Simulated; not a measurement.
# H_i in BP: formation energy and charge states

An H interstitial, placed behind a P atom, on its antibonding side (H_i) in BP (F4̄3m), in a supercell of 54 atoms, by PBEsol, at geometries from r²SCAN. Formation energies are given with chemical potentials of the pure elements. Each straight piece belongs to one charge state, whose charge is the slope; dots mark the transition levels.

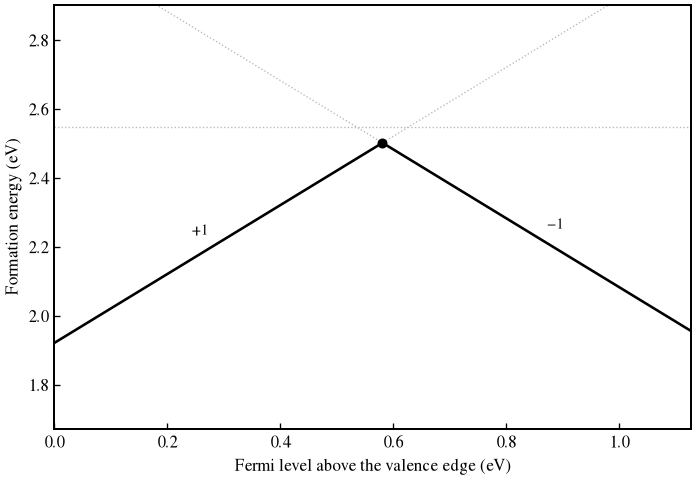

**Which charge state is the lowest with the Fermi level 0.2 eV above the valence edge, and what does the defect cost there?** +1, at 2.12 eV.

**Where is the level ε(+1/−1)?** 0.58 eV above the valence edge, which is 0.55 eV below the conduction edge.

Charge states from +1 to −1 were run. Only this site was run; in some charge states another one may be lower. Charged states carry corrections for the periodic images and the potential's zero, of up to 0.28 eV. PBEsol gives a gap of 1.13 eV, probably less than the measured one, and it can misplace deep levels by several tenths of an eV. H is taken from the pure element. If one of its compounds is more stable under these conditions, the defect costs more, by the same amount in every charge state.

Values given without a source come from calculations.

Wall times in the study that this comes from, which may hold more runs than are used here, all on 4 threads of Arm Neoverse V2, shared host:

| run | level | formula | atoms | charge | k-mesh | cutoff | wall time |
| --- | --- | --- | --- | --- | --- | --- | --- |
| SCF | PBEsol | B27P27H | 55 | -1 | 2×2×2 | 420 eV | 18 s |
| SCF | PBEsol, spin-polarised | B27P27H | 55 | 0 | 2×2×2 | 420 eV | 42 s |
| SCF | PBEsol | B27P27H | 55 | +1 | 2×2×2 | 420 eV | 17 s |
| SCF and bands | PBEsol | BP | 2 | 0 | 6×6×6 | 420 eV | 1.1 s |
| place-levels (post-processing) | PBEsol | B27P27H | 55 | 0 | – | – | 0.15 s |

Each time is that of one step. Some steps read the files of earlier runs, which need not all be listed here.
